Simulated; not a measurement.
**Geometry relaxation, with input and output: HCl**

HCl, computed with RKS PBE0-D4/def2-TZVP.

Figures and captions count atoms from 1; the log counts them from 0 in places.

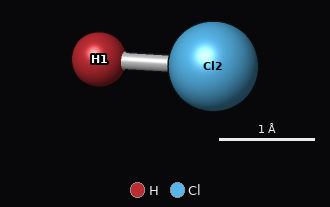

**Figure 1.** The starting structure (ball-and-stick view, seen at a tilt; atoms are numbered from 1 in the order of the input).

## The input
```yaml
crystal:
  periodic: [false, false, false]
  atoms:
    - {symbol: H, position_ang: [1.655290, 2.049398, 0.827537]}
    - {symbol: Cl, position_ang: [0.672968, 2.450117, 0.104787]}
basis:
  gaussian: {orbitals: def2-TZVP}
hamiltonian: {xc: pbe0, dispersion: d4}
relax: {f_tol: 0.005, max_steps: 200}
```

Hardware: 8 threads of Arm Neoverse V1, 23 GiB of memory available, shared host.

Run as:
```bash
dft run in.yaml --threads 8 --pin off --events-out ev --progress --plain --max-ram 19148MiB
```

## The program's output
```
Functional definition: PBE0
  name "PBE0"
  cite "Adamo & Barone, J. Chem. Phys. 110, 6158 (1999) doi:10.1063/1.478522"
  cite "Perdew, Burke & Ernzerhof, Phys. Rev. Lett. 77, 3865 (1996) doi:10.1103/PhysRevLett.77.3865"
  parent pbe
  parameter a = 0.25
  parameter kappa = 0.804
  parameter beta = 0.06672455060314922
  exchange = (1 - a)*pbe_x(kappa = kappa, mu = beta*pi^2/3) + a*exact_x
  correlation = pbe_c(beta = beta)
312 factors; their error is unknown
mean field evaluation 1: about -12535.0594 eV, gradient 9.4e0 eV
mean field evaluation 2: about -12535.1405 eV, gradient 8.7e0 eV
mean field evaluation 4: about -12535.2775 eV, gradient 2.2e-1 eV
mean field evaluation 8: about -12535.3161 eV, gradient 5.7e-4 eV
mean field -12535.31607931 eV, -460.6643691721 hartree, gradient 4.2e-5 eV, S^2 0.000000; 0 other end points of the search recorded, 0 dependent functions left out
the calculation of the forces begins
reference -12535.31609468 eV, -460.6643697369 hartree; 9, 9 occupied and 34, 34 virtual orbitals, 312 factors
relax step   1: F+E_penalty+E_count = -12535.32066104 eV  Δ(F+E_penalty+E_count) = +0.000e0 eV  max|allowed force component| = 1.182e-1 eV/Å  Δτ_max = 0.0000 Å  (20 SCF iters, accepted)
these checks for a lower state are left out or cut short: starts, cluster_reference, orbital_swaps, neighbouring_geometries, increment
312 factors; their error is unknown
mean field evaluation 16: about -12535.3164 eV, gradient 9.6e-6 eV
mean field -12535.31639511 eV, -460.6643807778 hartree, gradient 9.9e-6 eV, S^2 0.000000; 0 other end points of the search recorded, 0 dependent functions left out
the calculation of the forces begins
reference -12535.31641047 eV, -460.6643813420 hartree; 9, 9 occupied and 34, 34 virtual orbitals, 312 factors
relax step   2: F+E_penalty+E_count = -12535.32097457 eV  Δ(F+E_penalty+E_count) = -3.135e-4 eV  max|allowed force component| = 4.821e-2 eV/Å  Δτ_max = 0.0014 Å  (25 SCF iters, accepted)
these checks for a lower state are left out or cut short: starts, cluster_reference, orbital_swaps, neighbouring_geometries, increment
312 factors; their error is unknown
mean field -12535.31645841 eV, -460.6643831041 hartree, gradient 6.6e-6 eV, S^2 0.000000; 0 other end points of the search recorded, 0 dependent functions left out
the calculation of the forces begins
reference -12535.31647376 eV, -460.6643836680 hartree; 9, 9 occupied and 34, 34 virtual orbitals, 312 factors
relax step   3: F+E_penalty+E_count = -12535.32103631 eV  Δ(F+E_penalty+E_count) = -6.174e-5 eV  max|allowed force component| = 3.835e-4 eV/Å  Δτ_max = 0.0010 Å  (19 SCF iters, accepted)
312 factors; their error is unknown
mean field evaluation 32: about -12535.2773 eV, gradient 6.1e-1 eV
```

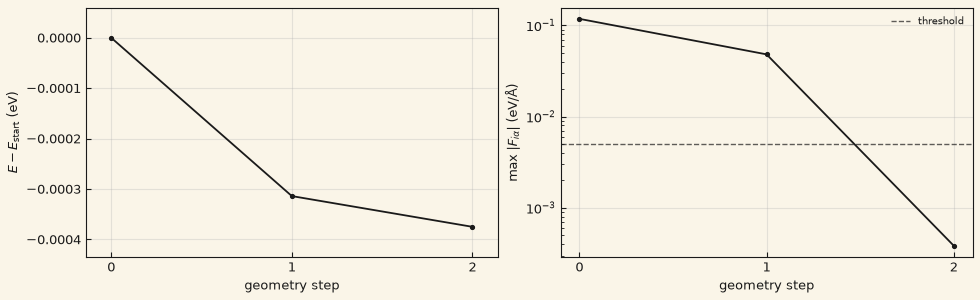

**Figure 2.** Progress of the relaxation, step by step (the first geometry is step 0 here and step 1 in the log). The atoms keep their places after the best rigid fit (all moves are under 0.005 Å). Among the contacts that change: H1–Cl2 1.284 → 1.279 Å. After 2 geometry steps the energy has fallen by next to nothing (0.0 eV). The largest force component goes from 0.12 to 0.00038 eV/Å. (Atoms are counted from 1 in the order of the input.)

```
mean field -12535.31645841 eV, -460.6643831041 hartree, gradient 6.7e-6 eV, S^2 0.000000; 1 other end points of the search recorded, 0 dependent functions left out
the calculation of the forces begins
reference -12535.31647376 eV, -460.6643836680 hartree; 9, 9 occupied and 34, 34 virtual orbitals, 312 factors
Total energy: -12535.32105166 eV, -460.6645519026 hartree
Atom 0 at     1.653434     2.050155     0.826171 Å, force     0.000384    -0.000156     0.000282 eV/Å
Atom 1 at     0.674824     2.449360     0.106153 Å, force    -0.000384     0.000156    -0.000282 eV/Å
Dipole moment:     0.200956    -0.081976     0.147855 e Å
```

## Trajectory as extended XYZ (Å, eV, eV/Å), 3 frames, from step=1 to step=3
```
2
Properties=species:S:1:pos:R:3:forces:R:3 step=1 energy=-12535.32066
H     1.6553    2.0494    0.8275   -0.1182   0.0482  -0.0870
Cl    0.6730    2.4501    0.1048    0.1182  -0.0482   0.0870
2
Properties=species:S:1:pos:R:3:forces:R:3 step=2 energy=-12535.32098
H     1.6542    2.0498    0.8267   -0.0482   0.0197  -0.0355
Cl    0.6741    2.4497    0.1056    0.0482  -0.0197   0.0355
2
Properties=species:S:1:pos:R:3:forces:R:3 step=3 energy=-12535.32104
H     1.6534    2.0502    0.8262    0.0004  -0.0002   0.0003
Cl    0.6748    2.4494    0.1062   -0.0004   0.0002  -0.0003
```

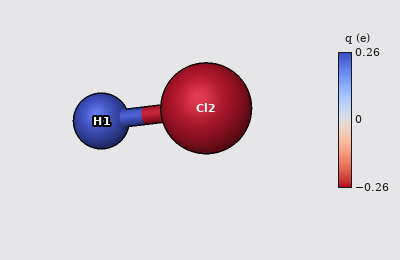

**Figure 3.** Mulliken charges, as the colour of each atom (ball-and-stick view, seen at a tilt; atoms are numbered from 1 in the order of the input). By element: H +0.25 and Cl −0.25 e.

## Key numbers

- outcome: converged
- total energy: −12535.3211 eV
- mean-field energy: −12535.3165 eV
- dispersion energy: −0.0046 eV
- SCF solution under orbital rotations: stable
- largest force (length of the vector) at the end: 0.001 eV/Å
- dipole moment: 1.26 D
- peak memory: 0.64 GiB

Timing: the PBE0-D4/def2-TZVP relaxation behind this (2 atoms in its input) took 0.4 s of wall time on 8 threads of Arm Neoverse V1. The machine was shared, so the time is rough. The program was a development build.
